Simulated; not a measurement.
# Phonon branches of Au

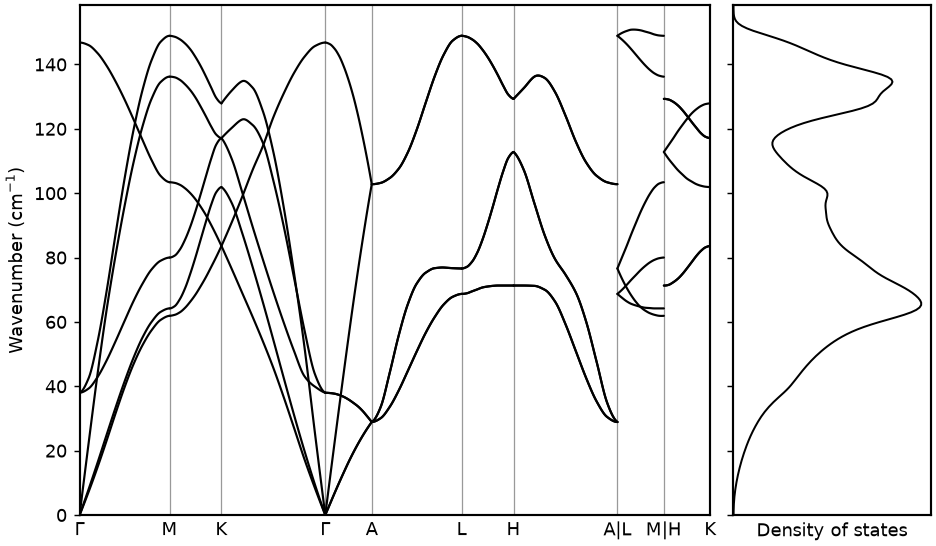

Au (space group P6₃/mmc, No. 194), with a = 2.863 Å and c = 4.798 Å. The phonons were computed with PBEsol by linear response on a 6 × 6 × 2 mesh of wavevectors (a plane-wave cutoff of 420 eV and 18 × 18 × 10 k-points), at the computed lattice constants. The density of states is smoothed a little.

The primitive cell holds two atoms, which makes six branches: three acoustic ones and three optical ones. Along Γ–A, for example, the two lowest branches coincide: they are the transverse acoustic pair, which reaches 28.9 cm⁻¹ at A. With these modes the heat capacity at 300 K is 98 % of the Dulong–Petit value.

```
point               frequencies (cm⁻¹)
    Γ         0.0 (3×), 38.0 (2×), 147
    M  61.9, 64.2, 80.0, 103, 136, 149
    K    83.6 (2×), 102, 117 (2×), 128
    A              28.9 (4×), 103 (2×)
    L   68.7 (2×), 76.6 (2×), 149 (2×)
    H    71.3 (2×), 113 (2×), 129 (2×)
```

Au normally takes another structure (Fm3̄m).

The underlying crystal structure is not the ambient form of Au, or its cell was measured under non-ambient conditions.

Run time: 11 min on 4 threads of Arm Neoverse V1, shared host (DFPT phonons, PBEsol, Au, 2 atoms, k-mesh 18×18×10, cutoff 420 eV, q-mesh 6×6×2).
